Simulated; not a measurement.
**YOF (R-3m):N_O, thermodynamic levels from a 36-atom cell**

Wanted: the transition levels of a substitutional impurity in YOF (R-3m), from a cell of 36 host atoms with 1 O taken out and 1 N put in.

Main program and level: unnamed code; place-levels on LDA runs: charge-transition levels and formation energies with image-charge correction and potential alignment at the atomic sites.

## 1. Starting point

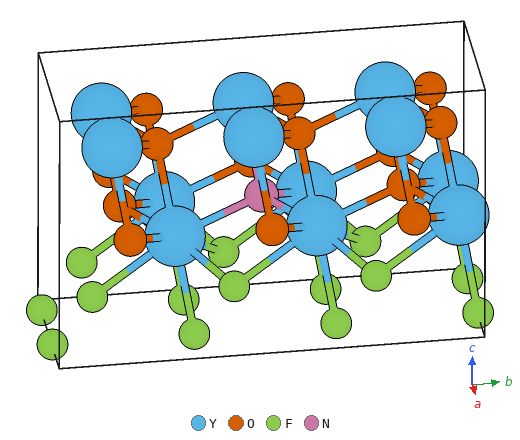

Start, viewed slightly off an axis; yttrium blue, oxygen orange, fluorine green, nitrogen pink. Bonds to atoms that aren't drawn are left out. Some periodic images of atoms are drawn too.

The cell holds 36 atoms: 12 Y, 11 O, 12 F and 1 N. Its edges and angles: a = 7.476 Å, b = 11.213 Å, c = 6.556 Å, α = 73.4°, β = 73.4°, γ = 60.0°. It derives from YOF (space group R-3m). Nearest the centre at fractional (0.189, 0.460, 0.864): N9 at 0.00 Å, Y26 at 2.23 Å, Y8 at 2.23 Å, Y2 at 2.23 Å, Y7 at 2.24 Å, F30 at 2.67 Å, F18 at 2.67 Å, F12 at 2.67 Å.

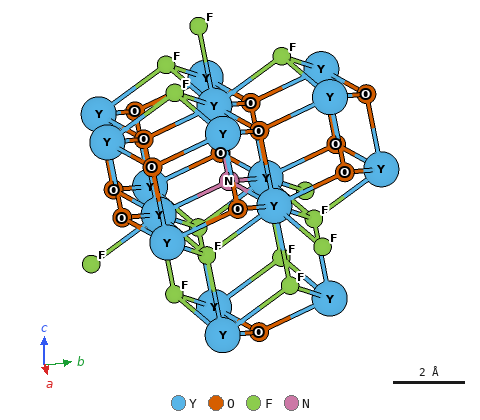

The atoms within 5 Å of the centre.

As a file:

```xyz
36
Lattice="-3.7378 6.4740 0.0000 -11.2133 0.0000 0.0000 -1.8689 1.0790 6.1910" Properties=species:S:1:pos:R:3 pbc="T T T"
Y    -1.8689    1.0790    1.3955
Y    -5.6067    3.2370    4.7955
O    -3.7378    2.1580    5.3464
O    -3.7378    2.1580    0.8446
F    -5.6067    3.2370    2.4221
F    -1.8689    1.0790    3.7689
Y    -5.6067    1.0790    1.3955
Y    -9.3445    3.2370    4.7955
N    -7.4756    2.1580    5.3464
O    -7.4756    2.1580    0.8446
F    -9.3445    3.2370    2.4221
F    -5.6067    1.0790    3.7689
Y    -9.3445    1.0790    1.3955
Y   -13.0822    3.2370    4.7955
O   -11.2133    2.1580    5.3464
O   -11.2133    2.1580    0.8446
F   -13.0822    3.2370    2.4221
F    -9.3445    1.0790    3.7689
Y    -3.7378    4.3160    1.3955
Y    -7.4756    6.4740    4.7955
O    -5.6067    5.3950    5.3464
O    -5.6067    5.3950    0.8446
F    -7.4756    6.4740    2.4221
F    -3.7378    4.3160    3.7689
Y    -7.4756    4.3160    1.3955
Y   -11.2133    6.4740    4.7955
O    -9.3445    5.3950    5.3464
O    -9.3445    5.3950    0.8446
F   -11.2133    6.4740    2.4221
F    -7.4756    4.3160    3.7689
Y   -11.2133    4.3160    1.3955
Y   -14.9511    6.4740    4.7955
O   -13.0822    5.3950    5.3464
O   -13.0822    5.3950    0.8446
F   -14.9511    6.4740    2.4221
F   -11.2133    4.3160    3.7689
```

Known beforehand: the electronic dielectric constant, (3.59, 3.59, 3.34), and the static one, (12.42, 12.42, 11.52), computed on the host (DFPT, LDA).

The cell's shortest repeat is 6.6 Å.

## 2. What was run first

A transition level is the Fermi level at which two charge states cost the same, so each charge needs its own total energy, at its own relaxed structure.

Each atom starts 0.08 Å or so off its site in a random direction. Forces are taken at the zone centre alone. The cell holds 1 electron more than the neutral one, with a uniform background that keeps it neutral on the whole.

One of the inputs; charge, spin and start change from state to state.

qm1.relax/input.yaml

```yaml
crystal:
  lattice:
    - [-1.86889146, 3.23701496, 0.0]
    - [-3.73778292, 0.0, 0.0]
    - [-1.86889146, 1.07900499, 6.19099589]
  atoms:
    - { symbol: "Y", position: [0.25819558, 0.25819558, 0.22541327] }
    - { symbol: "Y", position: [0.74180442, 0.74180442, 0.77458673] }
    - { symbol: O, position: [0.37881006, 0.37881006, 0.86356983] }
    - { symbol: O, position: [0.62118994, 0.62118994, 0.13643017] }
    - { symbol: F, position: [0.86959249, 0.86959249, 0.39122252] }
    - { symbol: F, position: [0.13040751, 0.13040751, 0.60877748] }
  supercell: [2, 3, 1]
  defects: [{ substitution: { at: 8, symbol: "N" } }]
total_charge: -1
basis:
  ecutwfc: 420
  xc_grid: 2
hamiltonian:
  xc: lda
kpoints:
  mp_grid: { grid: [1, 1, 1] }
scf:
  occupations: { method: fixed }
  max_iter: 100
output:
  forces: true
  charged_corrections:
    epsilon: [3.59, 3.59, 3.34]
    static_epsilon: [12.42, 12.42, 11.52]
relax:
  f_tol: 0.02
  max_steps: 80
  random_displacement: { amplitude: 0.08, seed: 272 }
checkpoint:
  write: "../qm1.relax.run"
  compress: false
  write_wavefunctions: true
  write_every: 100000
```

Command:

```bash
$ dft run input.yaml --threads 2 --pin off --max-ram 3768MiB --backend cpu --events-out ev --progress --plain --runs-dir out
```

The relaxed structure is kept and the sampling changed to a 2×2×2 shifted mesh.

The run of this state that the levels use, under LDA:

qm1.point/input.yaml

```yaml
crystal:
  checkpoint: "../qm1.relax.run"
  host: checkpoint
total_charge: -1
basis:
  ecutwfc: 420
  xc_grid: 2
hamiltonian:
  xc: lda
kpoints:
  mp_grid: { grid: [2, 2, 2], shift: [0.5, 0.5, 0.5] }
scf:
  occupations: { method: fermi_dirac, width: 0.01 }
  max_iter: 100
output:
  forces: true
  eigenvalues: true
  charged_corrections:
    epsilon: [3.59, 3.59, 3.34]
    static_epsilon: [12.42, 12.42, 11.52]
    defect_position: [0.189416, 0.459611, 0.863502]
  eigenstates: { localisation: true }
  populations: true
  band_densities: [{ bands: [v1, v1] }, { bands: [c1, c1] }]
  write_density: true
  write_potential: true
  volumetric_format: npy
  elf: true
checkpoint:
  write: "../qm1.point.run"
  compress: false
  write_wavefunctions: false
  write_every: 100000
```

Relaxations under LDA at the zone centre alone; times on 2 threads of Arm Neoverse N1, shared host:

```
charge  moment (μB)  occupations    outcome  steps  largest displacement against the far atoms (Å)     time
    −1            0        fixed  converged      7                                            0.08     48 s
     0            1        fixed  converged      8                                            0.08  1.9 min
```

Single points under LDA at a 2×2×2 shifted mesh; times on 2 threads of Arm Neoverse N1, shared host:

```
charge  moment (μB)  occupations    outcome   time
    −1            0  fermi-dirac  converged   83 s
     0            1  fermi-dirac  converged  4 min
```

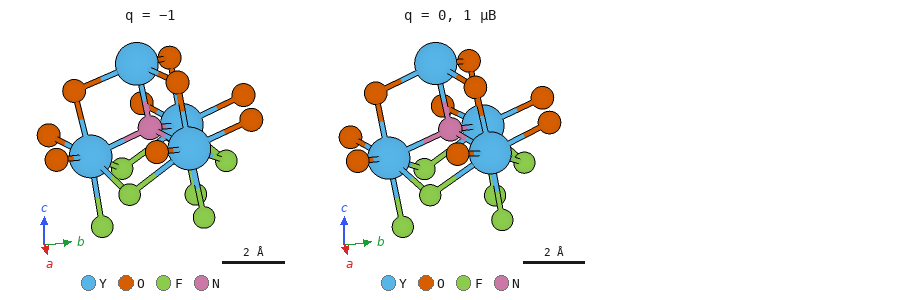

The structures near the centre after relaxation with LDA, by charge.

Distances (Å) from N9 to the nearest atoms after relaxation with LDA:

```
charge  moment (μB)      1.      2.      3.      4.      5.      6.
    −1            0  Y 2.16  Y 2.18  Y 2.19  Y 2.20  F 2.74  F 2.75
     0            1  Y 2.25  Y 2.26  Y 2.27  Y 2.28  O 2.63  F 2.63
```

## 3. Placing the levels, LDA

A charged cell interacts with its images and the background, and its potential has another zero than the host's. place-levels removes the first by a point-charge model, screened by the static dielectric constant since the ions have relaxed around the charge, and the second by comparing potentials at atoms far from the defect.

The host is a run of the defect-free crystal in the same cutoffs, grids and k-points, so that basis and sampling errors cancel in part in the differences. The host is run in a cell of 6 atoms on a matching mesh. Its band edges are searched through the zone by a band path, so the gap is smaller than, or equal to, that on the mesh. Chemical potentials are energies per atom of O (O2 molecule) and N (N2 molecule), run with the same functional and cutoff.

levels.point.yaml

```yaml
host:
  run: host.point.run
states: [qm1.point.run, q0_M1.point.run]
geometry_from:
  qm1.point.run: qm1.relax.run
  q0_M1.point.run: q0_M1.relax.run
  host.point.run: host.relax.run
chemical_potentials:
  O:
    energy: -552.351713
    dataset: "<sha256 of the dataset>"
  "N":
    energy: -373.57575
    dataset: "<sha256 of the dataset>"
```

Command:

```bash
$ dft place-levels levels.point.yaml -- --threads 2 --pin off --max-ram 3768MiB
```

Numbers of over 12 decimals in the logs are rounded to 6 here.

The log of the run:

```text
(0/-1) 1.221 eV above the valence edge, 3.726 eV under the conduction edge
formation energy of charge 0: +6.223 eV with the Fermi level at the valence edge
formation energy of charge -1: +7.444 eV with the Fermi level at the valence edge
  edges by lda, gap 4.947 eV; the host is sampled to repeats of 16.84 Å
  the defect's cells are sampled to repeats of 16.84 Å, like sampling
  charge 0: +0.000 eV for its dipole among its images, +0.000 omitted
  charge -1: -61020.8010 eV with its correction of +0.185 eV, at epsilon [12.42, 12.42, 11.52], aligned at sites: +0.0283 eV, mean over 25 atomic sites at or beyond 3.28 Å from the host's site at [0.1905, 0.4589, 0.8634] by the defect at [0.1894, 0.4596, [...]
  of states[1] (q0_M1.point.run): its sublattices stand up to 0.0200 Å off the host's, which by the two runs' forces adds about +0.01 eV to its energy against the host's, and moves the band edges: relax the crystal first, and build the cells on it; [...]
  of states[0] (qm1.point.run): how wide its charge is, is not read beside other atoms or cores, and a band state would take no correction. [...]
```

The job ended after 0.24 s (2 threads of Arm Neoverse N1, shared host).

Under LDA the gap is 4.95 eV, (0/−1) 1.22 eV.

Levels between the charges placed, in eV above the valence top:

```
     gap (eV)  (0/−1)
LDA      4.95    1.22
```

Corrections by state:

```
charge  moment (μB)  image terms and alignment (eV)  band filling (eV)                                  ε used  over the lowest of its charge, as the program ranks them, band filling apart (eV)
     0          1.0                           0.000                  -                                       -                                                                              0.000
    −1          0.0                           0.185                  -  principal values (11.52, 12.42, 12.42)                                                                              0.000
```

From the program's caveats on the states, each cut to its opening words:

- charge 0 (1 μB): its sublattices stand up to 0.0200 Å off the host's, which by the two runs' forces adds about +0.01 eV to its energy against the host's, and moves the band [...]
- charge 0 (1 μB): it set out from the moments of a save, which an earlier run chose
- charge 0 (1 μB): flagged: stability check not made
- charge −1: how wide its charge is, is not read beside other atoms or cores, and a band state would take no correction
- charge −1: its displacements don't fall off away from the defect: farther atoms stand 0.026 Å off the host's places

Chemical potentials of the elements' reference phases, run alike. Formation energies (elemental references), with the Fermi level at the valence top and at the conduction bottom (gap 4.95 eV):

```
charge  at valence top (eV)  at conduction bottom (eV)  correction included (eV)
     0                 6.22                       6.22                      0.00
    −1                 7.44                       2.50                      0.18
```

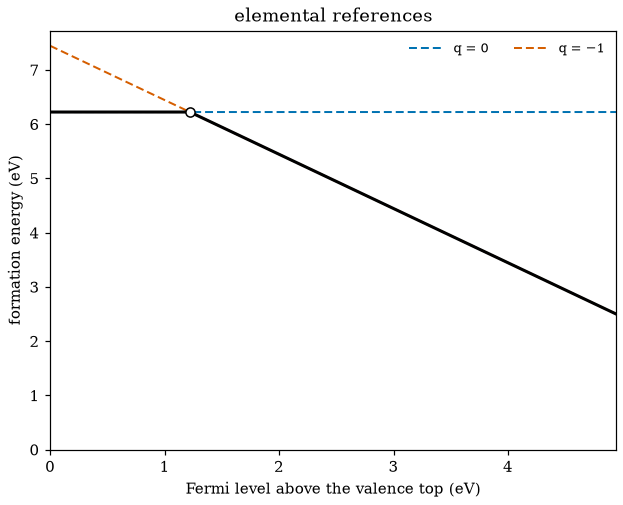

Formation energy against Fermi level; the thick line follows the lowest charge state and circles mark the transition levels.

The lowest state changes at 1.22 eV (0/−1) above the valence top.

## 4. The same at the relaxations' own k-points

The relaxations' own energies give the levels at their sampling, for comparison.

levels.relax_mesh.yaml is levels.point.yaml with these lines changed:

```diff
-  run: host.point.run
-states: [qm1.point.run, q0_M1.point.run]
-geometry_from:
-  qm1.point.run: qm1.relax.run
-  q0_M1.point.run: q0_M1.relax.run
-  host.point.run: host.relax.run
+  run: host.relax.run
+states: [qm1.relax.run, q0_M1.relax.run]
```

Command:

```bash
$ dft place-levels levels.relax_mesh.yaml -- --threads 2 --pin off --max-ram 3768MiB
```

The log of the run:

```text
(0/-1) 1.318 eV above the valence edge, 3.598 eV under the conduction edge
formation energy of charge 0: +6.151 eV with the Fermi level at the valence edge
formation energy of charge -1: +7.469 eV with the Fermi level at the valence edge
  edges by lda, gap 4.916 eV; the host is sampled to repeats of 6.56 Å
[... the lines on each state left out ...]
```

Run time: 0.13 s. Hardware: 2 threads of Arm Neoverse N1, shared host.

Levels between neighbouring charges, in eV above the valence top:

```
                       gap (eV)  (0/−1)
the zone centre alone      4.92    1.32
 a 2×2×2 shifted mesh      4.95    1.22
```

Going from the zone centre alone to a 2×2×2 shifted mesh moves the levels that carry no band-filling term by up to 0.10 eV and formation energies against the elements by up to 0.07 eV.

## 5. place-levels, PBEsol

PBEsol on the same structure is run to see how far the result rests on the functional, though not on the errors that semilocal functionals share; the sampling changes too, to the zone centre alone, so differences hold both changes.

qm1.pbesol/input.yaml

```yaml
crystal:
  checkpoint: "../qm1.relax.run"
  host: checkpoint
total_charge: -1
basis:
  ecutwfc: 420
  xc_grid: 2
hamiltonian:
  xc: pbesol
kpoints:
  mp_grid: { grid: [1, 1, 1] }
scf:
  occupations: { method: fermi_dirac, width: 0.01 }
  max_iter: 100
output:
  forces: true
  eigenvalues: true
  charged_corrections:
    epsilon: [3.59, 3.59, 3.34]
    static_epsilon: [12.42, 12.42, 11.52]
    defect_position: [0.189416, 0.459611, 0.863502]
checkpoint:
  read: "../qm1.relax.run"
  write: "../qm1.pbesol.run"
  compress: false
  write_wavefunctions: false
  write_every: 100000
```

Wall time 8.9 s (2 threads); peak memory 0.58 GiB; 17 s of CPU time.

levels.pbesol.yaml

```yaml
host:
  run: host.pbesol.run
states: [qm1.pbesol.run, q0_M1.pbesol.run]
geometry_from:
  qm1.pbesol.run: qm1.relax.run
  q0_M1.pbesol.run: q0_M1.relax.run
  host.pbesol.run: host.relax.run
chemical_potentials:
  O:
    energy: -558.282649
    dataset: "<sha256 of the dataset>"
  "N":
    energy: -378.471758
    dataset: "<sha256 of the dataset>"
```

Command:

```bash
$ dft place-levels levels.pbesol.yaml -- --threads 2 --pin off --max-ram 3768MiB
```

The log of the run:

```text
(0/-1) 1.371 eV above the valence edge, 3.597 eV under the conduction edge
formation energy of charge 0: +5.969 eV with the Fermi level at the valence edge
formation energy of charge -1: +7.340 eV with the Fermi level at the valence edge
  edges by pbesol, gap 4.969 eV; the host is sampled to repeats of 6.56 Å
[... the lines on each state left out ...]
```

It took 0.21 s on 2 threads.

Under PBEsol the gap is 4.97 eV, (0/−1) 1.37 eV.

## 6. What a wrong or other choice does

In this try the input is made faulty on purpose, to show what that does.

Another version of the file is tried.

levels.try0.yaml is levels.point.yaml with these lines changed:

```diff
-  O:
-    energy: -552.351713
-    dataset: "<sha256 of the dataset>"
-  "N":
-    energy: -373.57575
-    dataset: "<sha256 of the dataset>"
+  O: -552.351713
+  "N": -373.57575
```

Command:

```bash
$ dft place-levels levels.try0.yaml -- --threads 2 --pin off --max-ram 3768MiB
```

The log of the run:

```text
Error: YAML parse error: error: line 9 column 3: chemical_potentials.N: expected a mapping of `energy` and `dataset` (the content sha256 that the runs behind the energy print of the element's pseudopotential file), got a number
  --> <input>:9:3
   |
 7 |   host.point.run: host.relax.run
 8 | chemical_potentials:
 9 |   O: -552.351713
   |   ^ chemical_potentials.N: expected a mapping of `energy` and `dataset` (the content sha256 that the runs behind the energy print of the element's pseudopotential file), got a number
10 |   "N": -373.57575
   |
```

The job ended after 0.01 s (2 threads of Arm Neoverse N1, shared host).

The change: chemical potentials as bare numbers.

No levels were formed: the file was rejected.

## 7. Cost and result

Levels between neighbouring charges, in eV above each run's own valence top:

```
                                             gap (eV)  (0/−1)  CPU time a state at this stage (restarts are quicker than cold starts)
                    LDA, 2×2×2 shifted mesh      4.95    1.22                                                                 5.2 min
PBEsol on LDA structures, zone centre alone      4.97    1.37                                                                    27 s
```

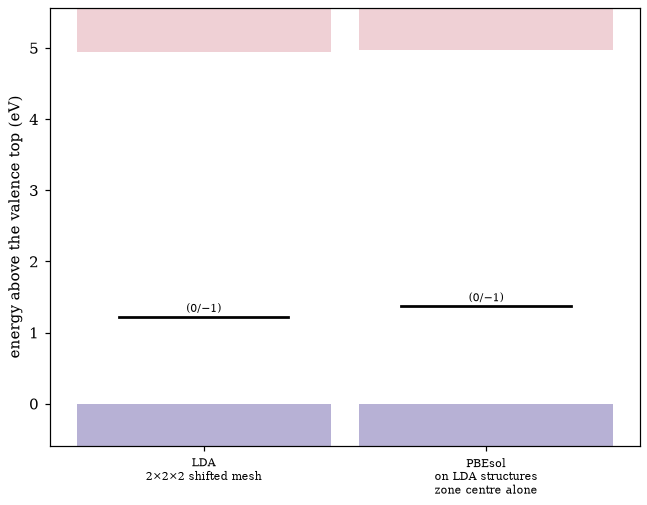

Levels between stable charges at each rung, each against its own band edges (shaded).

## 8. What came out

| Property | Result |
| --- | --- |
| gap of the host | 4.95 eV (LDA) |
| level (0/minus 1) | 1.22 eV above the valence top |
| lowest of the charges placed, just above the valence top (0.02 eV) | 0 |
| lowest of the charges placed, just below the conduction bottom (0.02 eV) | −1 |
| lowest formation energy at mid-gap of the charges run, elemental references | 4.97 eV |

Of the charges placed (−1 and 0), the lowest changes at 1.22 eV (0/−1) above the valence top, in a gap of 4.95 eV. Charges above 0 and below −1 were not placed, so these runs say nothing of levels that involve them. States placed: 0 at 1 μB; −1 at 0 μB. Other spin states or structures, where not listed, weren't placed. N is taken at its element; compounds, which aren't counted here, bound the chemical potentials and would shift these formation energies. Going from the zone centre alone to a 2×2×2 shifted mesh moves the levels that carry no band-filling term by up to 0.10 eV and formation energies against the elements by up to 0.07 eV. Limits: the images are only 6.6 Å apart; LDA makes the gap too small and tends to spread out bound carriers; where a gas molecule sets a chemical potential or the host's formation energy, its binding is uncorrected; force components of up to 0.25 eV/Å remain in a run at the final settings.

[Logs are printed without paths, hosts, clocks, repeated set-up lines and the standing remarks that a program may print on its own settings, such as how far it seeks lower states.]

[Hosts, paths, dates, database ids (printed as entryN), source tags and the programs' standing remarks are cut or masked in the printed files.]

[Where a table of states has a column of steps, it counts the stored structures, which are thinned; the runs took as many ionic steps or more.]

[A defect's name tells the site on which it was built; relaxed atoms can leave that site.]

[For some hosts the program warned that the k-mesh of the response run may be too coarse for force constants and the static dielectric constant; such warnings are not shown here.]
